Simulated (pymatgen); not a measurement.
# X-ray and neutron powder patterns of VOF₃

VOF₃ in the orthorhombic space group Pca2₁; a = 7.312 Å, b = 5.335 Å and c = 8.575 Å (computed by DFT). The two patterns below are simulations from the same structure, for Cu Kα radiation (1.5418 Å) and neutrons of 1.494 Å (without magnetic scattering). The axis Q = 4π sin θ/λ doesn’t depend on the wavelength, so lines of the same planes stand at the same place.

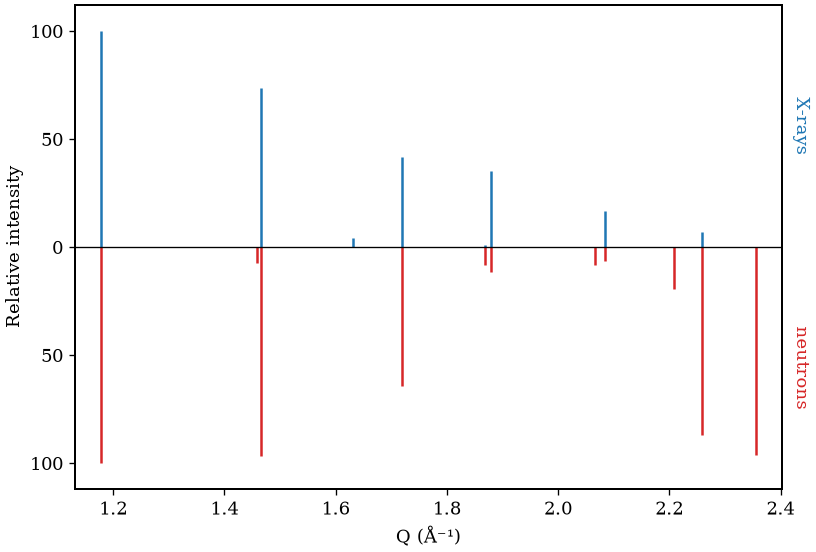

(010), at d = 5.335 Å, is the strongest line with both in the range shown. (202) goes from 7 % with X-rays to 87 % with neutrons. X-rays scatter from electrons, so V with 23 of them outweighs O with 8, and the atoms' scattering falls off towards high Q. Neutrons scatter from nuclei, without such a fall-off, and with scattering lengths that have nothing to do with the number of electrons: −0.4 fm for V, 5.7 fm for F and 5.8 fm for O. The negative sign of V means a phase opposite to that of the other nuclei. The X-ray pattern was computed with a B factor of 0.6 Å², the neutron pattern with the atoms at rest. Both patterns are scaled to their strongest line in the range shown; lines under about 1 % are missing. The structure is taken as given: this run doesn't tell whether it is the form that the compound takes at room conditions.

Wall times of the underlying runs (pymatgen, VOF3), all on 1 thread of Arm Neoverse V2, shared host:

| run | wall time |
| --- | --- |
| X-ray powder pattern | 1.2 s |
| neutron powder pattern | 1.2 s |
